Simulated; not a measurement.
# The band structure of PbI₂

PbI₂ (space group P6₃mc, No. 186), a = 4.557 Å and c = 13.958 Å. The bands below were taken from an LDA calculation by the program (a plane-wave cutoff of 420 eV and 6 × 6 × 2 k-points). Dots are the computed points. Zero is the top of the valence band.

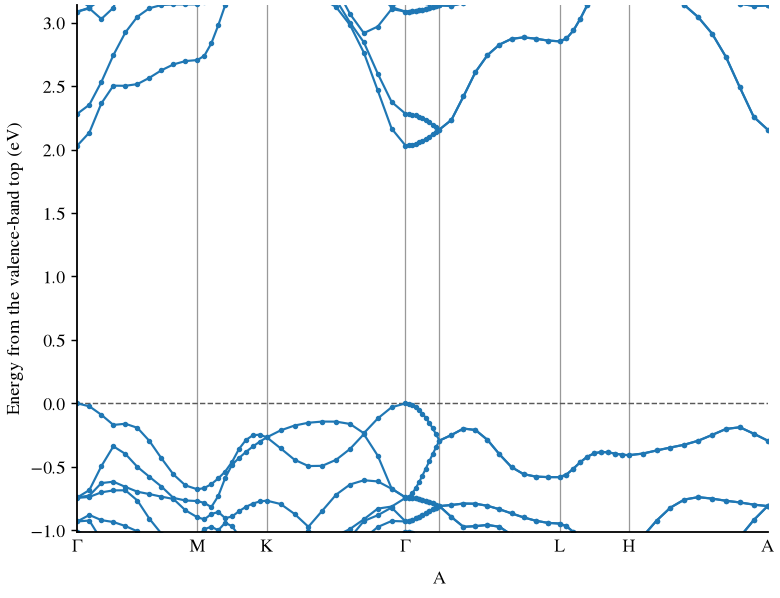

Both band edges lie at Γ on this path. The gap is 2.03 eV and direct on this path, to within 0.01 eV. Gaps from LDA tend to fall short of measured ones, often by a third or more. No spin–orbit coupling is included, which for Pb and I changes the bands noticeably.

```
point  highest filled (eV)  lowest empty (eV)  difference (eV)
    Γ                 0.00               2.03             2.03
    M                −0.68               2.70             3.38
    K                −0.27               3.19             3.46
    A                −0.29               2.16             2.45
    L                −0.58               2.85             3.43
    H                −0.41               3.61             4.02
```

Some of these levels lie outside the frame of the plot.

Cost of the run (SCF and bands, LDA, PbI2, 6 atoms, k-mesh 6×6×2, cutoff 420 eV): 23 s of wall time on 1 × NVIDIA H100 80GB HBM3 (shared by up to 6 runs) with 3 threads of AMD EPYC 7R13 (Zen 3), shared host.
